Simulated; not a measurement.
## Single-point calculation, with input and output: Sr$_{2}$CuO$_{3}$

The run: single-point calculation of Sr$_{2}$CuO$_{3}$ (Immm, 6 atoms in the cell). Method and program: DFT, PBE, plane waves, PAW, spin-polarised.

The structure derives from an entry of the Crystallography Open Database. Some settings of this run were made unusual or wrong on purpose.

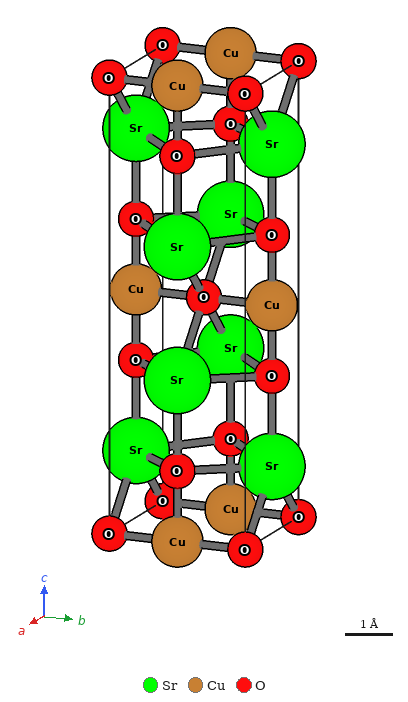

*The input geometry (ball-and-stick view of the cell 2 times as large as that of the calculation, set on its symmetry axes, seen slightly off an axis). An atom can appear more than once, as a periodic image.*

**Input file**
```yaml
crystal:
  lattice:
    - [-1.41803319, 1.58888654, 5.06826941]
    - [1.41803319, -1.58888654, 5.06826941]
    - [1.41803319, 1.58888654, -5.06826941]
  atoms:
    - { symbol: Sr, position: [0.1467356508, 0.6467356508, 0.5] }
    - { symbol: Sr, position: [0.8532643492, 0.3532643492, 0.5] }
    - { symbol: Cu, position: [0.5, 0.0, 0.5], spin: 1.0 }
    - { symbol: O, position: [0.3452505745, 0.8452505745, 0.5] }
    - { symbol: O, position: [0.6547494255, 0.1547494255, 0.5] }
    - { symbol: O, position: [0.0, 0.0, 0.0] }
basis:
  ecutwfc: 420
  ecutrho_ratio: 4
kpoints:
  mp_grid: { grid: [12, 12, 12] }
hamiltonian:
  xc: pbe
scf:
  occupations: { method: gaussian, width: 0.05 }
  max_iter: 80
output:
  forces: true
  stress: true
magnetization:
  spin_polarized: true
```

Launch command:
```bash
dft run input.yaml --threads 4 --pin off --max-ram 7168MiB --backend cpu --events-out ev --progress --plain --runs-dir out
```

**The program's output**
```
basis.fft_grid_basis auto: the FFT boxes are laid along the combinations [[1, 0, 1], [0, 1, 1], [0, 0, 1]] of the cell's own vectors, 3.178, 2.836 and 5.498 Å long. The dense box has 24×20×40 points. Along the cell's own vectors, as sized, it would have 40×40×40, 3.33 times as many. Of the 8 symmetry operations that the crystal satisfies within crystal.symmetry.tolerance (time reversal apart; of a slab, those that keep its plane) the dense box along the cell's own vectors carries 8, and the one as laid loses 6 of those. basis.fft_grid_basis: typed keeps the cell's own vectors: state it where this run's energies or levels are differenced outside the engine with another run's, or held beside a run that keeps those vectors.
Engine: dft, aarch64-unknown-linux-gnu
Pseudopotentials: kind: paw
Pseudopotential: Sr, paw, valence charge 10, recommended cutoff 420 eV (normal), Sr.paw
Pseudopotential: Cu, paw, valence charge 19, recommended cutoff 420 eV (normal), Cu.paw
Pseudopotential: O, paw, valence charge 6, recommended cutoff 420 eV (normal), O.paw
Functional definition: PBE
  parameter kappa = 0.804
  parameter beta = 0.06672455060314922
  exchange = pbe_x(kappa = kappa, mu = beta*pi^2/3)
  correlation = pbe_c(beta = beta)
Crystal: 6 atoms, lattice volume = 45.677 Å³
Basis set: ecut = 420 eV, 905 PW (Γ), FFT grids on a1+a3, a2+a3, a3, exchange–correlation on 48×40×80 points (8 copies of the dense FFT grid, shifted against one another)
Bands: 35, of which v1, the nominal top of the filled ones, is band 29 counted from 1 (28 counted from 0)
Symmetry: 8 space group operations
Space group: Immm (ITA 71), of the structure as read, at distance tolerance 3.6e-5 Å
Magnetic group: BNS 71.533 (UNI 631), of the structure as read, at distance tolerance 3.6e-5 Å
k-points: 280 of 1728
Non-local potential: Sr, projectors of the file, l = 0: 3, l = 1: 2, l = 2: 2
Non-local potential: Cu, projectors of the file, l = 0: 3, l = 1: 2, l = 2: 3, l = 3: 1
Non-local potential: O, projectors of the file, l = 0: 2, l = 1: 2, l = 2: 1
PAW form: soft (Blöchl's): semilocal exchange-correlation on the pseudo side does not see the compensation charge
PAW one-centre angular grid: Sr, 110 points (default); XC on 64 Gauss nodes
PAW one-centre angular grid: Cu, 590 points (default); XC on 64 Gauss nodes
PAW one-centre angular grid: O, 110 points (default); XC on 64 Gauss nodes
Initial density: superposition of atomic densities (chi_scale 0.1, normalization cell, long waves kept (reshape's long-wave potential 0.01 eV rms))
Starting moments: Σ|m| = 1 μB on 1 of 6 sites
Initial wavefunctions: pseudopotential atomic-orbital guess
Functional: x = pbe(κ = 0.804, μ = 0.2195149727645171), c = pbe(β = 0.06672455060314922)
SCF iter   1: F=—  HF=-15405.508023 eV  |F-HF|=—  |Δ(HF+E_count)|=         —  Δρ=2.24e-1 (↑2.24e-1 ↓1.24e-1)  dr2=5.25e1  dr2_m=1.19e0  M=0.166 μB ∫|m|=0.308 μB  β_m=0.30  ethr=3.10e-3  ⟨swp⟩=8.0  Hψ=103133  notcnv=0  defer=1
preconditioner: auto → Kerker (q_TF=auto, 2.831 Å⁻¹)  [metal: Δε(μ)=0.009 eV  Ē_g=16.661 eV  σ=0.050 eV  W_gap=0.10  n_scr=16 (ndim 8)  ℏωp=36.9 eV  f_vac=0.000  D(μ)=1.00/eV (n_scr^D=2)]
spin=Collinear: Kerker preconditioning applied to the charge; magnetization (m = ρ↑ − ρ↓) channel mixes plain (no charge-response kernel on spin).
SCF iter   2: F=—  HF=-15401.132030 eV  |F-HF|=—  |Δ(HF+E_count)|=    4.38e0  Δρ=7.93e-2 (↑4.68e-2 ↓7.93e-2)  dr2=3.67e0  dr2_m=9.49e-1  M=0.092 μB ∫|m|=0.138 μB  β_m=0.30  ethr=3.10e-3  ⟨swp⟩=3.2  Hψ=51911  notcnv=0  defer=990
SCF iter   3: F=—  HF=-15399.883714 eV  |F-HF|=—  |Δ(HF+E_count)|=    1.25e0  Δρ=6.23e-2 (↑6.23e-2 ↓2.81e-2)  dr2=4.54e0  dr2_m=4.50e-1  M=0.117 μB ∫|m|=0.143 μB  β_m=0.30  ethr=3.10e-3  ⟨swp⟩=2.3  Hψ=42790  notcnv=0  defer=1057
SCF iter   4: F=—  HF=-15398.693225 eV  |F-HF|=—  |Δ(HF+E_count)|=    1.19e0  Δρ=3.30e-2 (↑2.57e-2 ↓3.30e-2)  dr2=2.69e-1  dr2_m=3.05e-1  M=0.063 μB ∫|m|=0.098 μB  β_m=0.30  ethr=3.10e-3  ⟨swp⟩=3.2  Hψ=41389  notcnv=0  defer=1029
SCF iter   5: F=—  HF=-15398.841081 eV  |F-HF|=—  |Δ(HF+E_count)|=   1.48e-1  Δρ=4.58e-2 (↑1.04e-2 ↓4.58e-2)  dr2=6.61e-1  dr2_m=2.00e-1  M=0.025 μB ∫|m|=0.058 μB  β_m=0.30  ethr=4.72e-4  ⟨swp⟩=4.0  Hψ=44292  notcnv=0  defer=1037
SCF iter   6: F=—  HF=-15398.835345 eV  |F-HF|=—  |Δ(HF+E_count)|=   5.74e-3  Δρ=2.91e-2 (↑6.03e-3 ↓2.91e-2)  dr2=2.46e-1  dr2_m=1.05e-1  M=0.027 μB ∫|m|=0.049 μB  β_m=0.30  ethr=4.72e-4  ⟨swp⟩=2.8  Hψ=33031  notcnv=0  defer=1046
Mixer restart at iter 6: flushing history
spin-set hold released at iteration 6 (site moments contracting): the magnetisation degrees of freedom join the quasi-Newton model from the next iteration; the mixer history was flushed
SCF iter   7: F=—  HF=-15398.807109 eV  |F-HF|=—  |Δ(HF+E_count)|=   2.82e-2  Δρ=1.63e-2 (↑7.74e-3 ↓1.63e-2)  dr2=5.39e-2  dr2_m=5.43e-2  M=0.030 μB ∫|m|=0.047 μB  β_m=0.52  ethr=4.32e-4  ⟨swp⟩=2.0  Hψ=22920  notcnv=0  defer=1047
SCF iter   8: F=—  HF=-15398.799781 eV  |F-HF|=—  |Δ(HF+E_count)|=   7.33e-3  Δρ=1.08e-2 (↑2.55e-3 ↓1.08e-2)  dr2=5.44e-2  dr2_m=8.10e-3  M=0.016 μB ∫|m|=0.025 μB  β_m=0.47  ethr=9.45e-5  ⟨swp⟩=2.0  Hψ=36775  notcnv=0  defer=1074
SCF iter   9: F=—  HF=-15398.787283 eV  |F-HF|=—  |Δ(HF+E_count)|=   1.25e-2  Δρ=2.70e-3 (↑2.70e-3 ↓9.17e-4)  dr2=2.44e-3  dr2_m=6.12e-4  M=0.009 μB ∫|m|=0.014 μB  β_m=0.73  ethr=9.45e-5  ⟨swp⟩=2.0  Hψ=30301  notcnv=0  defer=1074
SCF iter  10: F=—  HF=-15398.789308 eV  |F-HF|=—  |Δ(HF+E_count)|=   2.02e-3  Δρ=1.04e-3 (↑9.57e-4 ↓1.04e-3)  dr2=1.63e-3  dr2_m=2.11e-6  M=-0.001 μB ∫|m|=0.001 μB  β_m=0.73  ethr=4.29e-6  ⟨swp⟩=2.0  Hψ=37173  notcnv=0  defer=1073
SCF iter  11: F=—  HF=-15398.788919 eV  |F-HF|=—  |Δ(HF+E_count)|=   3.89e-4  Δρ=1.86e-4 (↑1.75e-4 ↓1.86e-4)  dr2=1.05e-4  dr2_m=9.28e-7  M=-0.001 μB ∫|m|=0.001 μB  β_m=0.77  ethr=2.86e-6  ⟨swp⟩=2.2  Hψ=25037  notcnv=0  defer=1073
SCF iter  12: F=—  HF=-15398.788971 eV  |F-HF|=—  |Δ(HF+E_count)|=   5.19e-5  Δρ=8.91e-5 (↑8.82e-5 ↓8.91e-5)  dr2=4.27e-5  dr2_m=5.91e-7  M=0.000 μB ∫|m|=0.001 μB  β_m=0.89  ethr=1.84e-7  ⟨swp⟩=2.0  Hψ=26486  notcnv=0  defer=1073
SCF iter  13: F=—  HF=-15398.789071 eV  |F-HF|=—  |Δ(HF+E_count)|=   1.00e-4  Δρ=4.19e-5 (↑2.96e-5 ↓4.19e-5)  dr2=4.12e-6  dr2_m=3.79e-8  M=0.000 μB ∫|m|=0.000 μB  β_m=0.89  ethr=7.49e-8  ⟨swp⟩=2.1  Hψ=27974  notcnv=0  defer=1073
SCF iter  14: F=—  HF=-15398.789070 eV  |F-HF|=—  |Δ(HF+E_count)|=   3.47e-7  Δρ=1.47e-5 (↑6.10e-6 ↓1.47e-5)  dr2=9.85e-8  dr2_m=2.04e-8  M=-0.000 μB ∫|m|=0.000 μB  β_m=0.94  ethr=1.75e-10  ⟨swp⟩=4.0  Hψ=94035  notcnv=0
SCF iter  15: F=—  HF=-15398.789070 eV  |F-HF|=—  |Δ(HF+E_count)|=   1.52e-8  Δρ=3.73e-6 (↑2.60e-6 ↓3.73e-6)  dr2=1.17e-8  dr2_m=1.30e-9  M=-0.000 μB ∫|m|=0.000 μB  β_m=0.92  ethr=1.73e-10  ⟨swp⟩=4.0  Hψ=61589  notcnv=0
SCF iter  16: F=—  HF=-15398.789070 eV  |F-HF|=—  |Δ(HF+E_count)|=   1.39e-9  Δρ=1.32e-6 (↑1.32e-6 ↓1.08e-6)  dr2=1.14e-9  dr2_m=1.54e-10  M=-0.000 μB ∫|m|=0.000 μB  β_m=0.87  ethr=2.06e-11  ⟨swp⟩=4.0  Hψ=55404  notcnv=0
SCF iter  17: F=-15398.789070 eV  HF=-15398.789070 eV  |F-HF|=2.73e-10  |Δ(HF+E_count)|=  1.36e-10  Δρ=5.63e-7 (↑3.68e-7 ↓5.63e-7)  dr2=2.29e-10  dr2_m=1.84e-11  M=-0.000 μB ∫|m|=0.000 μB  ethr=2.00e-12  ⟨swp⟩=3.0  Hψ=44914  notcnv=0
SCF 1 converged in 17 iterations: F = -15398.789070 eV  dr2 = 2.29e-10
  greatest PAW one-centre occupation: 1.000 electrons in one spin orbital (limit 2), on the Cu atom at site 2 (counted from 0), in its partial waves of l = 0
```

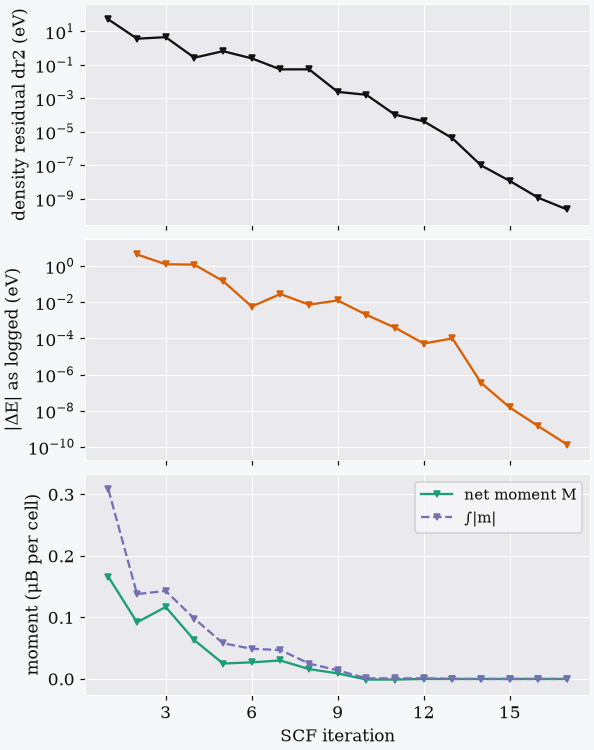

*Convergence of the self-consistent field: density residual dr2, size of the energy change and magnetic moment against the SCF iteration.*

The residual comes down, with one marked jump up, by a factor of about 2.5, at step 5. The net moment goes from 0.2 to 0.0 μB per cell, and ∫|m| falls to zero.

```
WARN: the starting moments were not kept: the SCF closed with an absolute magnetisation of 4.1e-6 μB, where they sum to 1 μB in size (1 site). That is at most 0.1 of that sum. Measured as dr2_m measures the in/out step, that magnetisation stands 1.0e-11 eV from none, at or under the dr2_threshold of 1.0e-7 eV: it is no larger than a step whose dr2_m would equal this threshold. The system may hold no moment; this SCF shows only that its start led to no more than that. To try another start: raise the starting moments (crystal.atoms[].spin, magnetization.per_species, magnetization.initial_magnetization, or on a non-collinear deck that types none of these the spinor_matrix: blocks that start its atoms; where the total moment is fixed, keep their sum and leave initial_magnetization as it is; typed ones take the place of any that the run laid by itself, positive ones on a crystal's lanthanoids without a Hubbard term where scf.initial_density.shell_occupations: [] is typed) or, if the notice of its spin-set hold's release reads "site moments contracting" or "site moments show no strong build", lengthen the hold (scf.mixing.spin_hold: { on: { confirm: 4 } }). Each may lead to a state that holds a moment. A second SCF, from the converged charge density, with the starting moments and any scf.initial_density.shell_occupations laid on it anew, would have followed, and was not run: the deck does not ask for one (magnetization.retry_lost_moments is false, the default). To let it run, set magnetization.retry_lost_moments: true and run the deck again, where that key's refused combinations let it; where memory then withholds it, that run's warning says so.
SCF converged after 17 iterations
Magnetization: -0.0000 μB (28.5000 up, 28.5000 down)
Absolute magnetization: 0.0000 μB (∫|ρ↑−ρ↓|, with the PAW one-centre terms)
Spin contamination: 0.0000 ħ² per cell (⟨S²⟩ above its minimum at these occupations)
Per-site moments (μB) at R_I (Å): [(3.5968639201627256e-8, 0.8300548700541853), (3.5968639235868074e-8, 0.8300548700541853), (-1.373106899531268e-6, 0.647057218068297), (-4.421746092695266e-7, 0.647057218068297), (-4.4217460933352106e-7, 0.6470572180682974), (-6.710038168360813e-7, 0.6554156977500001)]
Free energy (F): -15398.789070 eV
Harris-Foulkes:  -15398.789070 eV  (|F-HF|=2.73e-10)
Internal energy: -15398.788293 eV  (E = F + TS)
E sigma→0 (E₀):  -15398.788682 eV
Entropy (-TS):   -0.000777 eV (-0.129 meV/atom)
Fermi energy:    23.579948 eV
--- Per-component energies (eV) ---
  E_band       = 36.603985
  E_kinetic    = 1435.214310
  E_local      = -6483.621708  (includes V_loc(G=0)·N_el)
  E_nonlocal   = 954.116529
  E_hartree    = 2765.632251
  E_xc         = -694.159712
  E_vxc        = -771.708458  (∫ρ·V_xc dr)
  E_paw        = -7524.550389  (= ΣΔE_a)
  E_vpaw       = -628.670461  (= ΣTr[D̂ρ^β])
  E_aug_tail   = 0.007917  (compensation charges beyond the density's cutoff)
  E_ewald      = -5851.427490
  E_smearing   = -0.000777  (= −TS)
  E_closure    = -0.000000  (closes the sum)
  Σ components = -15398.789070   (vs F -15398.789070, Δ=0.00e0)
--- Forces (eV/Å), atoms counted from 1 ---
  atom   1  Sr     0.00000000     0.00000000     1.90598869
  atom   2  Sr     0.00000000     0.00000000    -1.90598869
  atom   3  Cu     0.00000000     0.00000000    -0.00000000
  atom   4  O      0.00000000     0.00000000    -6.55960280
  atom   5  O      0.00000000     0.00000000     6.55960280
  atom   6  O      0.00000000     0.00000000    -0.00000000
  max |Σ_I F_I| component: 6.31e-30 eV/Å
--- Stress (GPa, compression-positive) ---
      236.745001       0.000000       0.000000
        0.000000     318.422397       0.000000
        0.000000       0.000000     337.805140
  P = ⅓ Tr σ = 297.6575 GPa (2976.575 kbar)
```

**What the run reported**

- outcome: converged
- space group (tolerance 0.01 Å): Immm (71)
- electrons treated: 57
- free energy: −15398.7891 eV
- Fermi energy: 23.580 eV
- net moment of the cell: 0.00 μB
- integrated absolute moment: 0.00 μB
- pressure: 297.66 GPa
- largest force (length of the vector): 6.560 eV/Å
- hardware: 4 threads of Arm Neoverse V1, 24 GiB of memory available, shared host
- wall time: 29 s (CPU time 1.7 min)
- peak memory: 0.82 GiB

**What went wrong**

The input was spoiled on purpose: a lattice far too small (`crystal.lattice`). The atoms are squeezed together and the pressure is enormous. The program still converged, but the numbers can't be taken as results for the intended system. The program warns: some starting moments were not kept.
